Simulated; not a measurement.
# MgF2 (P4_2/mnm): P_Mg, q = 0, part 2 of 2

Wanted: the geometry of P_Mg at charge 0 in MgF2 (P4_2/mnm), and the states that it brings. We take a cell of 72 host atoms with 1 Mg taken out and 1 P put in.

Plane-wave PAW DFT, PBEsol; relaxation and single points of a defect supercell.

So far: The structure; Geometry, PBEsol.

**2. Geometry, PBEsol (continued)**

Level of this step: plane-wave PAW DFT, PBEsol; relaxation of all atoms of a defect supercell; PAW set soft_1.

The steps of the relaxation:

```
step  energy less that of the first step (eV)  largest force component (eV/Å)
   1                                   0.0000                          2.4638
   2                                  -1.3043                          1.4057
   3                                  -2.0206                          0.4320
   4                                  -2.2045                          0.4038
   5                                  -2.2582                          0.1785
   6                                  -2.2661                          0.1343
   7                                  -2.2756                          0.0284
   8                                  -2.2760                          0.0213
   9                                  -2.2761                          0.0178
```

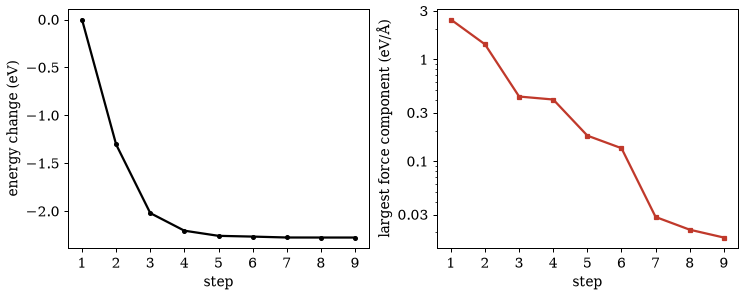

Energy and largest force along the relaxation.

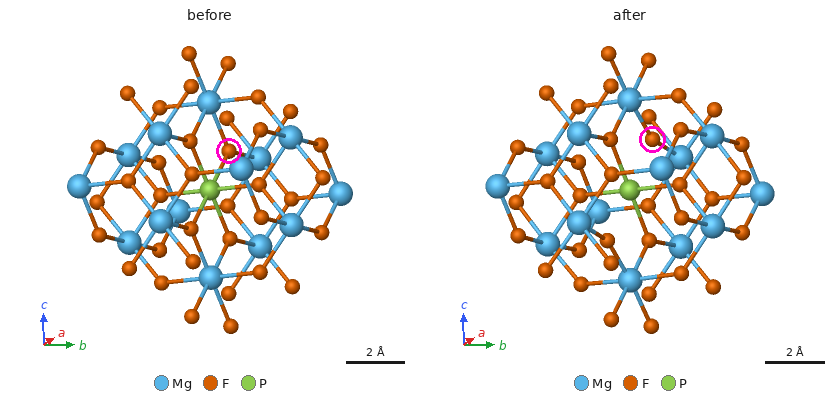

Before and after: the atoms that start within 5 Å of the centre. F34, which moves most, is ringed if it is among them.

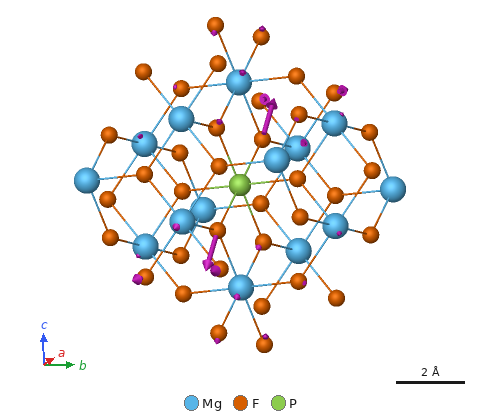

Displacements in the relaxation from the typed sites near the centre, exaggerated, the mean shift taken out; the longest in the cell stands for 0.48 Å.

The atoms that moved most (Å, from the sites as typed, ahead of the random displacement, the mean shift of all atoms taken out):

```
atom      dx      dy      dz  length
 F34  -0.155   0.156   0.422   0.476
 F48   0.152  -0.156  -0.415   0.469
 F23  -0.129   0.095   0.047   0.167
 F21  -0.092   0.129   0.048   0.166
 F45   0.128  -0.093  -0.048   0.165
 F47   0.092  -0.127  -0.048   0.164
Mg43   0.054  -0.054  -0.045   0.089
Mg31  -0.053   0.055   0.044   0.088
```

The largest force component ends at 0.0178 eV/Å, within the tolerance of 0.02 eV/Å. The energy fell by 2.28 eV, counted from the randomly displaced start.

Neighbours of P68 at the end:

```
atom  distance (Å)
 F15         1.981
 F71         2.005
 F28         2.005
 F54         2.018
 F48         2.466
 F34         2.466
Mg56         3.122
Mg62         3.123
```

**3. Levels and charges at this geometry**

The relaxed structure is kept and the sampling changed to a 2×2×2 shifted mesh. This run also reports how far each state near the gap is spread, and the spin density at the nuclei.

The sampling is now a 2×2×2 shifted mesh.

File q0_M1.point/input.yaml:

```yaml
crystal:
  checkpoint: "../q0_M1.relax.run"
  host: checkpoint
basis:
  ecutwfc: 420
  xc_grid: 2
hamiltonian:
  xc: pbesol
  pseudopotentials: { kind: paw, paw: { folder: soft_1 }, xc_functional: pbe }
kpoints:
  mp_grid: { grid: [2, 2, 2], shift: [0.5, 0.5, 0.5] }
magnetization:
  spin_polarized: true
  initial_magnetization: 1
  spin_locking: { lock_magnetization: hard }
scf:
  occupations: { method: fermi_dirac, width: 0.01 }
  max_iter: 60
output:
  forces: true
  eigenvalues: true
  charged_corrections:
    epsilon: [2.03, 2.03, 2.06]
    static_epsilon: [5.73, 5.73, 4.84]
    defect_position: [0.5, 0.5, 0.666667]
  eigenstates: { localisation: true }
  populations: true
  efg: {}
  band_densities: [{ bands: [v1, v1] }, { bands: [c1, c1] }]
  write_density: true
  write_potential: true
  volumetric_format: npy
checkpoint:
  read: "../q0_M1.relax.run"
  write: "../q0_M1.point.run"
  compress: false
  write_wavefunctions: false
  write_every: 100000
```

Run with:

```console
> dft run input.yaml --threads 4 --pin off --max-ram 15073MiB --backend cpu --events-out ev --progress --plain --runs-dir out
```

Numbers of over 12 decimals in the logs are rounded to 6 here.

Output:

```text
[...]
crystal.checkpoint: the structure is that of <dir>, a `relax` run, at its step 9: its result, under pbesol at a charge of 0 e; 72 atoms read, 0 with a starting moment; crystal.structure_sha256 for this input is
[...]
Crystal: 72 atoms, lattice volume = 791.292 Å³
Basis set: ecut = 420 eV, 15483 PW (Γ), exchange–correlation on 128×128×128 points (8 copies of the dense FFT grid, shifted against one another)
Bands: 358, of which v1, the nominal top of the filled ones, is band 286 counted from 1 (285 counted from 0)
Symmetry: 1 space group operations
[...]
k-points: 4 of 8 (time reversal used)
[...]
Stability of the state it starts from, as read at its close in the collinear treatment: not read negative (Ritz values of 1 − χ₀K, real part plus size of imaginary part, from 0.99 to 1.3, by its mixing steps under no symmetry); [...]
Starting moments: Σ|m| = 1 μB on 72 of 72 sites; this step starts from the density that it was given
[...]
iter 1 solved again at ethr=5.15e-8 eV; its pass at ethr=3.10e-3 eV (dr2=2.94e-4 eV) is discarded
[...]
SCF iter   4: F=-83250.303739 eV  HF=-83250.303739 eV  |F-HF|=5.68e-10  |Δ(HF+E_count)|=   9.28e-8  Δρ=4.29e-7 (↑4.29e-7 ↓3.62e-7)  dr2=3.33e-9  dr2_m=2.68e-10  M=1.000 μB ∫|m|=1.058 μB  ethr=9.03e-12  ⟨swp⟩=7.5  Hψ=15137  notcnv=0
SCF 1 converged in 4 iterations: F = -83250.303739 eV  dr2 = 3.33e-9
[...]
SCF converged after 4 iterations
Magnetization: 1.0000 μB (286.0000 up, 285.0000 down)
Absolute magnetization: 1.0641 μB (∫|ρ↑−ρ↓|, with the PAW one-centre terms)
[...]
Per-site moments (μB) at R_I (Å): [(-4.0738878772345215e-7, 0.820066), (1.5788374026163407e-6, 0.813322), (9.496364175457052e-5, 0.821075), [... 69 left out ...]
Free energy (F): -83250.303739 eV
[...]
Internal energy: -83250.303739 eV  (E = F + TS)
E sigma→0 (E₀):  -83250.303739 eV
Fermi energy:    7.287256 (↑ 7.839726, ↓ 5.851086) eV
[...]
--- Forces (eV/Å), atoms counted from 1 ---
  atom   1  Mg    -0.00147187    -0.00152960    -0.00059555
  atom   2  Mg     0.00542217    -0.00358035     0.00268290
  [... 12 atoms left out ...]
  atom  15  F      0.00610091    -0.00101155     0.01188412
  [... 12 atoms left out ...]
  atom  28  F      0.01433224     0.00529178     0.00736160
  [... 4 atoms left out ...]
  atom  33  F      0.00292236    -0.00074399     0.00055319
  atom  34  F     -0.01121031     0.00675762    -0.00147662
  [... 13 atoms left out ...]
  atom  48  F      0.01110479    -0.00436720    -0.00421474
  [... 5 atoms left out ...]
  atom  54  F     -0.01753291    -0.00062276    -0.01428315
  [... 1 atom left out ...]
  atom  56  Mg     0.00349497    -0.00205500     0.00675697
  [... 5 atoms left out ...]
  atom  62  Mg    -0.00814703     0.00195500    -0.00061224
  [... 5 atoms left out ...]
  atom  68  P      0.01318197     0.00360163    -0.00529241
  [... 2 atoms left out ...]
  atom  71  F     -0.01559448    -0.00839689    -0.01012252
  [... 1 atom left out ...]
  max |Σ_I F_I| component: 1.24e-5 eV/Å
--- PAW observables at the nuclei: V_zz in 10²¹ V/m², potentials from the cell's mean, atoms counted from 1 ---
  [... 28 lines on atoms farther from the defect left out ...]
  atom  15  F  V_zz =    +8.679127   η = 0.8077   by run symmetry: allowed
            electrostatic potential = -734.758419 V   contact ρ = 3116.668092 e/Å³   contact ρ_s (e/Å³): all electrons -0.073107, valence -0.049963
  [... 24 lines on atoms farther from the defect left out ...]
  atom  28  F  V_zz =    +7.657861   η = 0.8291   by run symmetry: allowed
[...]
atom  33  F  V_zz =    -4.892650   η = 0.3196   by run symmetry: allowed
[...]
atom  34  F  V_zz =    +5.040782   η = 0.3971   by run symmetry: allowed
[...]
atom  48  F  V_zz =    +5.018620   η = 0.4068   by run symmetry: allowed
[...]
atom  54  F  V_zz =    +7.414088   η = 0.8620   by run symmetry: allowed
[...]
atom  56  Mg V_zz =    -1.312292   η = 0.1907   by run symmetry: allowed
[...]
atom  62  Mg V_zz =    -1.327038   η = 0.2189   by run symmetry: allowed
[...]
atom  68  P  V_zz =   -26.621790   η = 0.0070   by run symmetry: allowed
[...]
atom  71  F  V_zz =    +8.180552   η = 0.8607   by run symmetry: allowed
[...]
--- Band table (eV; the first three rows and the last of 8) ---
[...]
[... further k-points left out ...]
--- Löwdin populations: 72 sites ---
  site symbol       q [e]    m [muB]
     0     Mg      8.3446     0.0000
     1     Mg      8.3437     0.0000
  [... 12 atoms left out ...]
    14      F      7.5952     0.0097
  [... 12 atoms left out ...]
    27      F      7.5976     0.0065
  [... 4 atoms left out ...]
    32      F      7.7758     0.0009
    33      F      7.7392     0.0586
  [... 13 atoms left out ...]
    47      F      7.7391     0.0587
  [... 5 atoms left out ...]
    53      F      7.6030     0.0061
  [... 1 atom left out ...]
    55     Mg      8.3476    -0.0004
  [... 5 atoms left out ...]
    61     Mg      8.3475    -0.0004
  [... 5 atoms left out ...]
    67      P      4.0886     0.8310
  [... 2 atoms left out ...]
    70      F      7.6053     0.0086
  [... 1 atom left out ...]
  spilling = 0.004363 (of n_electrons = 571.000000)
--- Band densities, each state counted as filled ---
  window                                       electrons  max residual (eV)  cut levels
  bands: [v1, v1]                    1.000000 + 1.000000             1.8e-4           0
  bands: [c1, c1]                    1.000000 + 1.000000             1.5e-4           0
```

The job ended after 3.2 min (4 threads of Arm Neoverse V1, shared host; peak memory 5.3 GiB; 12 min of CPU time).

In the SCF lines HF is the Harris–Foulkes energy and dr2 the Hartree energy of the density residual, in eV; the loop may stop once dr2 is under the threshold and the program's other checks hold. Hψ counts applications of the Hamiltonian.

Under PBEsol at a 2×2×2 shifted mesh the largest force component on this structure is 0.02 eV/Å.

From eigenstates.tsv, first k-point; energies on the run's zero. The participation number counts the atoms that a state is spread over, of 72; bands count from 0.

```
spin  band  energy (eV)  occupation  participation  largest share on  share
down   279        2.009        1.00           35.2               F48   0.07
down   280        2.066        1.00           11.7               F48   0.16
down   281        2.106        1.00           14.3               F34   0.15
down   282        2.341        1.00            5.2               F48   0.34
down   283        2.367        1.00            6.6               F34   0.30
down   284        3.780        1.00            6.5               P68   0.29
down   285        7.924        0.00            2.5               P68   0.61
down   286        9.372        0.00            4.5               P68   0.43
down   287        9.443        0.00            5.0               P68   0.41
down   288       10.063        0.00           32.9               P68   0.13
down   289       11.113        0.00           57.3               F27   0.02
  up   280        1.984        1.00           16.0               F23   0.12
  up   281        2.051        1.00           25.8               F48   0.09
  up   282        2.302        1.00            5.8               F48   0.31
  up   283        2.333        1.00            7.8               F34   0.27
  up   284        3.392        1.00            7.3               P68   0.25
  up   285        6.652        1.00            2.5               P68   0.61
  up   286        9.040        0.00            3.6               P68   0.48
  up   287        9.127        0.00            4.1               P68   0.45
  up   288        9.993        0.00           57.9               P68   0.07
  up   289       11.093        0.00           56.9               F35   0.02
  up   290       11.171        0.00           53.8                F5   0.03
```

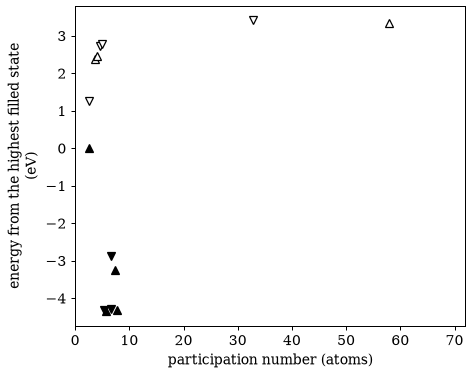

States next to the filling edge at the first k-point: energy against spread. Filled marks are occupied, open marks empty; triangles up and down are the spins.

Under PBEsol at the first k-point of a 2×2×2 shifted mesh, the highest filled state is spin up, spread over 3 of 72 atoms, and the lowest empty one, 1.27 eV above it, is spin down, spread over 3 of 72 atoms.

Löwdin populations of the atoms near the centre, and their excess over far atoms of the same element, which can also hold differences between inequivalent host sites (the log counts sites from 0):

```
atom  distance from the centre (Å)  electrons  excess
 P68                          0.01      4.089       -
 F15                          1.99      7.595  -0.181
 F71                          2.00      7.605  -0.171
 F28                          2.00      7.598  -0.179
 F54                          2.02      7.603  -0.173
 F48                          2.46      7.739  -0.037
 F34                          2.47      7.739  -0.037
Mg62                          3.12      8.348   0.003
```

The largest moments in the atoms' spheres: P68 0.31, F48 0.06, F34 0.06, F15 0.01, F71 0.01, F28 0.01 μB.

Isotropic hyperfine couplings from the contact spin densities (Fermi contact term with core polarisation, no dipolar part), the largest:

```
atom  isotope  distance from the centre (Å)  contact spin density (e/Å³)  A (MHz)
 F48      19F                          2.46                        0.835    520.5
 F34      19F                          2.47                        0.831    518.0
 P68      31P                          0.01                       -0.636   -170.7
 F71      19F                          2.00                      -0.0783    -48.8
 F15      19F                          1.99                      -0.0731    -45.6
 F54      19F                          2.02                      -0.0503    -31.4
 F28      19F                          2.00                      -0.0491    -30.6
 F33      19F                          3.52                       0.0136      8.5
 F35      19F                          3.53                       0.0134      8.4
 F53      19F                          3.53                       0.0132      8.2
```

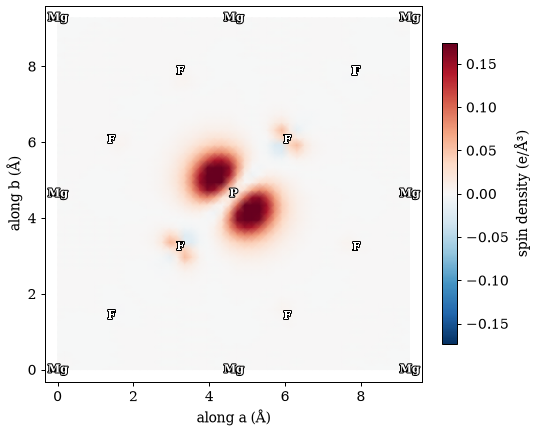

Spin density in the ab plane at fractional z = 0.667, through the centre, with atoms of Mg and F and P within 0.45 Å of it.

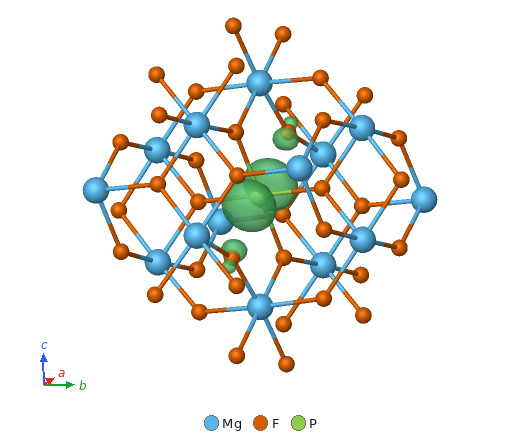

Surface of spin density = 0.087 e/Å³, which holds about 50 % of the integral of its size. Atoms within 5.5 Å of the centre are drawn.

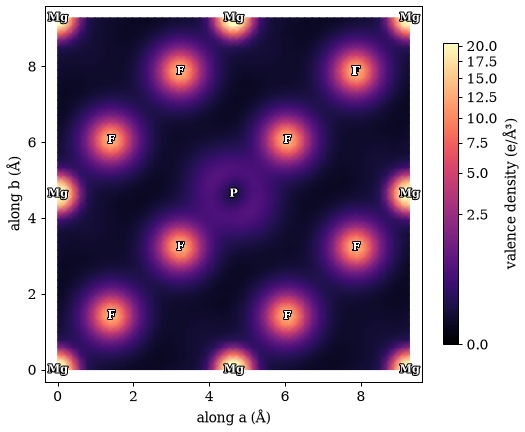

Valence density in the ab plane at fractional z = 0.667, through the centre, with atoms of Mg and F and P within 0.45 Å of it. It is the smooth field of the valence electrons, not physical close to the nuclei. The colour scale is stretched toward low values.

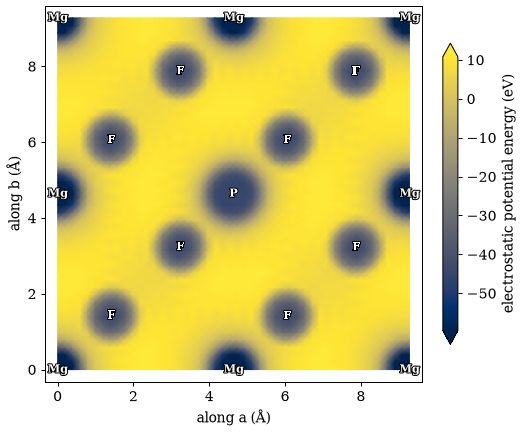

Electrostatic potential energy in the ab plane at fractional z = 0.667, through the centre, with atoms of Mg and F and P within 0.45 Å of it. With pseudopotentials it is smooth inside the atoms' cores, unlike the true potential.

From the caveats of place-levels on the PBEsol run of this state at a 2×2×2 shifted mesh, each cut to its opening words:

- charge 0 (1 μB): its alignment with the host at atomic sites is doubtful: the mean over the far sites moves by +0.0691 eV from their farther parts to their nearer, more than [...]
- charge 0 (1 μB): flagged: stability check not made

**4. Results**

```yaml
charge: 0
total_moment: 1.00 μB, locked in the input
energy_gained_in_the_first_finished_relaxation_of_this_state_as_set_up: 2.28 eV, from the randomly displaced start
largest_displacement_from_the_ideal_sites: 0.48 Å
neighbours_of_p68: F 1.98, F 2.00, F 2.01, F 2.02, F 2.47, F 2.47 Å
move_of_p68_off_its_site: 0.01 Å
highest_filled_state_at_the_first_k_point: spin up, spread over 3 of 72 atoms
lowest_empty_state_at_the_first_k_point: 1.27 eV above it, spin down, spread over 3 of 72 atoms
largest_contact_hyperfine_coupling: 520 MHz (19F, F48)
```

At charge 0 the cell relaxes by 2.28 eV from its start (a figure that depends in part on that start) in its first finished relaxation; after the last one (PBEsol) atoms stand up to 0.48 Å from the ideal sites; at the first k-point the highest filled state is spread over 3 of 72 atoms and the lowest empty one lies 1.27 eV above it. place-levels (PBEsol) holds charge 0 at 1 μB, and puts (+1/0) at 4.78 eV and (0/−1) at 5.78 eV above the valence top, with a gap of 6.89 eV. The energy fell by 2.276 eV from the randomly displaced start; against the sites as typed, F34 ends farthest off, by 0.48 Å, once the mean shift is taken out. Keep in mind: PBEsol makes the gap too small and tends to spread out bound carriers.

[Logs are printed without paths, hosts, clocks, repeated set-up lines and the standing remarks that a program may print on its own settings, such as how far it seeks lower states.]

[Hosts, paths, dates, database ids (printed as entryN), source tags and the programs' standing remarks are cut or masked in the printed files.]

[A defect's name tells the site on which it was built; relaxed atoms can leave that site.]

[For some hosts the program warned that the k-mesh of the response run may be too coarse for force constants and the static dielectric constant; such warnings are not shown here.]
